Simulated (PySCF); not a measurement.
# CH5N (methylamine) at SVWN5/aug-cc-pVDZ

Aim: the vertical electron affinity of CH5N (methylamine) at SVWN5/aug-cc-pVDZ, from 2 runs. Input form: a Python script.

Program for the calculation: PySCF 2.14.0.

2 further runs of the same task are left out: 2 set aside as unsound or not needed. Runs told in other sessions of the task aren't counted.

**The experiment to reproduce.**

NIST CCCBDB quotes, for the gas: dipole moment 1.31 D.

The results are compared with them further down.

### Step 1. The system as given

CH5N: 7 atoms, total charge 0, spin state singlet. As SMILES, `CN`. Geometry: relaxed at PBE0-D4/def2-TZVP.

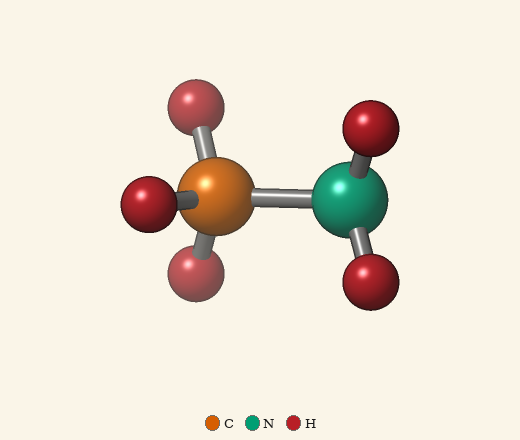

The structure, seen from a chosen angle (carbon orange, nitrogen teal, hydrogen red).

### Step 2. The energy at SVWN5/aug-cc-pVDZ

Input file job.py:

```python
# CN
from pyscf import gto, dft

system = gto.M(
    atom='''
C     -0.895352    -0.261538    -0.531958
N      1.514804     0.738694     0.322198
H     -1.860246    -1.523875     0.807858
H     -0.618318    -1.305234    -2.291293
H     -2.174130     1.302588    -0.955257
H      2.736323    -0.681435     0.705813
H      1.296919     1.730611     1.942449
''',
    verbose=3,
    unit='bohr',
    basis='aug-cc-pvdz',
    spin=0,
    max_memory=1860,
)

mf = dft.RKS(system)
mf.xc = 'svwn'
mf.grids.level = 5
mf.conv_tol = 1e-10
mf.kernel()
if not mf.converged:
    mf = mf.newton().run(mf.mo_coeff, mf.mo_occ)

e_final = mf.e_tot
print(f'total energy: {e_final:.8f} hartree')
```

Command:

```
$ OMP_NUM_THREADS=1 python job.py
```

What it wrote:

```text
converged SCF energy = -95.0113997329078
total energy: -95.01139973 hartree
```

Run time: 8.1 s. Hardware: 1 thread of Arm Neoverse V1, shared host; peak memory 0.28 GiB.

### Step 3. The doublet anion

Input file calc.py:

```python
from pyscf import gto, dft

molecule = gto.M(
    atom='''
C     -0.895352    -0.261538    -0.531958
N      1.514804     0.738694     0.322198
H     -1.860246    -1.523875     0.807858
H     -0.618318    -1.305234    -2.291293
H     -2.174130     1.302588    -0.955257
H      2.736323    -0.681435     0.705813
H      1.296919     1.730611     1.942449
''',
    unit='bohr',
    spin=1,
    basis='aug-cc-pvdz',
    max_memory=1860,
    verbose=4,
    charge=-1,
)

mf = dft.UKS(molecule, xc='svwn')
mf.grids.level = 5
mf.conv_tol = 1e-10
mf.kernel()
if not mf.converged:
    mf = mf.newton().run(mf.mo_coeff, mf.mo_occ)

e_final = mf.e_tot
print('E(%s) = %.9f' % ('SVWN5', e_final))
```

Command:

```
$ OMP_NUM_THREADS=1 python calc.py
```

What it wrote:

```text
PySCF version 2.14.0

[INPUT] num. atoms = 7
[INPUT] num. electrons = 19
[INPUT] charge = -1
[INPUT] spin (= nelec alpha-beta = 2S) = 1
[INPUT] symmetry False subgroup None
[INPUT] Mole.unit = bohr
[INPUT] Symbol           X                Y                Z      unit          X                Y                Z       unit  Magmom
[INPUT]  1 C     -0.473799874152  -0.138399949390  -0.281500050767 AA   -0.895352000000  -0.261538000000  -0.531958000000 Bohr   0.0
[INPUT]  2 N      0.801599755810   0.390900030643   0.170499839004 AA    1.514804000000   0.738694000000   0.322198000000 Bohr   0.0
[INPUT]  3 H     -0.984399789905  -0.806399922291   0.427500043259 AA   -1.860246000000  -1.523875000000   0.807858000000 Bohr   0.0
[INPUT]  4 H     -0.327199794702  -0.690700087718  -1.212500039141 AA   -0.618318000000  -1.305234000000  -2.291293000000 Bohr   0.0
[INPUT]  5 H     -1.150500049577   0.689299884818  -0.505500234972 AA   -2.174130000000   1.302588000000  -0.955257000000 Bohr   0.0
[INPUT]  6 H      1.447999773316  -0.360599872723   0.373500154771 AA    2.736323000000  -0.681435000000   0.705813000000 Bohr   0.0
[INPUT]  7 H      0.686299979209   0.915799902167   1.027899744174 AA    1.296919000000   1.730611000000   1.942449000000 Bohr   0.0

nuclear repulsion = 42.1408841119697
number of shells = 41
number of NR pGTOs = 125
number of NR cGTOs = 91
basis = aug-cc-pvdz
ecp = {}

******** <class 'pyscf.dft.uks.UKS'> ********
method = UKS
initial guess = minao
damping factor = 0
level_shift factor = 0
DIIS = <class 'pyscf.scf.diis.CDIIS'>
diis_start_cycle = 1
diis_space = 8
diis_damp = 0
SCF conv_tol = 1e-10
SCF conv_tol_grad = None
SCF max_cycles = 50
direct_scf = True
direct_scf_tol = 1e-13
number electrons alpha = 10  beta = 9
XC library pyscf.dft.libxc version 7.0.0
    S. Lehtola, C. Steigemann, M. J.T. Oliveira, and M. A.L. Marques.,  SoftwareX 7, 1–5 (2018)
XC functionals = svwn
    P. A. M. Dirac.,  Math. Proc. Cambridge Philos. Soc. 26, 376 (1930)
    F. Bloch.,  Z. Phys. 57, 545 (1929)
    S. H. Vosko, L. Wilk, and M. Nusair.,  Can. J. Phys. 58, 1200 (1980)
radial grids:
    Treutler-Ahlrichs [JCP 102, 346 (1995); DOI:10.1063/1.469408] (M4) radial grids

becke partition: Becke, JCP 88, 2547 (1988); DOI:10.1063/1.454033
pruning grids: <function nwchem_prune>
grids dens level: 5
symmetrized grids: False
atomic radii adjust function: <function treutler_atomic_radii_adjust>
small_rho_cutoff = 0
Set gradient conv threshold to 1e-05
tot grids = 202792
init E= -94.9613415894579
[... the frontier-level lines of each cycle are left out ...]

cycle= 1 E= -94.8902628175648  delta_E= 0.0711  |g|= 0.385  |ddm|= 2.65
cycle= 2 E= -93.6042251197547  delta_E= 1.29  |g|= 1.26  |ddm|= 48.3
cycle= 3 E= -94.9696911398086  delta_E= -1.37  |g|= 0.199  |ddm|= 45.4
cycle= 4 E= -94.9896270470035  delta_E= -0.0199  |g|= 0.0805  |ddm|= 6.47
cycle= 5 E= -94.9932027083625  delta_E= -0.00358  |g|= 0.0163  |ddm|= 6.13
cycle= 6 E= -94.9934237157041  delta_E= -0.000221  |g|= 0.00381  |ddm|= 0.842
cycle= 7 E= -94.9934373658734  delta_E= -1.37e-05  |g|= 0.00286  |ddm|= 1.07
cycle= 8 E= -94.9934467296998  delta_E= -9.36e-06  |g|= 0.000576  |ddm|= 0.187
cycle= 9 E= -94.9934470847811  delta_E= -3.55e-07  |g|= 0.000155  |ddm|= 0.0795
cycle= 10 E= -94.9934471070418  delta_E= -2.23e-08  |g|= 2.5e-05  |ddm|= 0.0203
cycle= 11 E= -94.9934471077757  delta_E= -7.34e-10  |g|= 6.14e-06  |ddm|= 0.00359
cycle= 12 E= -94.9934471078176  delta_E= -4.2e-11  |g|= 2.4e-06  |ddm|= 0.00116
Extra cycle  E= -94.9934471078124  delta_E= 5.17e-12  |g|= 4.42e-06  |ddm|= 0.000277
converged SCF energy = -94.9934471078124  <S^2> = 0.75014287  2S+1 = 2.0001429
E(SVWN5) = -94.993447108
```

Run time: 18 s. Hardware: 1 thread of Arm Neoverse V1, shared host; peak memory 0.28 GiB.

### Step 4. Outcome

At SVWN5/aug-cc-pVDZ:

```
                                         quantity         value
                       singlet CH5N: total energy  -95.01140 Eh
                      singlet CH5N: dipole moment        1.30 D
                        singlet CH5N: HOMO energy      -5.44 eV
                        singlet CH5N: LUMO energy      -0.58 eV
                      singlet CH5N: HOMO–LUMO gap       4.86 eV
                      doublet anion: total energy  -94.99345 Eh
doublet anion: HOMO energy (highest over α and β)       1.76 eV
 doublet anion: LUMO energy (lowest over α and β)       2.10 eV
                              doublet anion: ⟨S²⟩         0.750
vertical electron affinity (to the doublet anion)     -0.489 eV
```

What this shows: The anion lies 0.49 eV (47.1 kJ/mol) above the neutral: the electron isn't bound at this level, and such a value depends on the basis. Mulliken charges (singlet CH5N) run from -0.27 on H5 to +0.92 on C1; in a basis this large or diffuse they mean little. At SVWN5/aug-cc-pVDZ: The measured dipole moment is 1.31 D (NIST CCCBDB); the computed value is within 0.01 D. The HOMO (doublet anion) lies at positive energy, 1.76 eV, from the functional's self-interaction, a short basis or an electron that isn't bound; only total energies against the neutral tell.
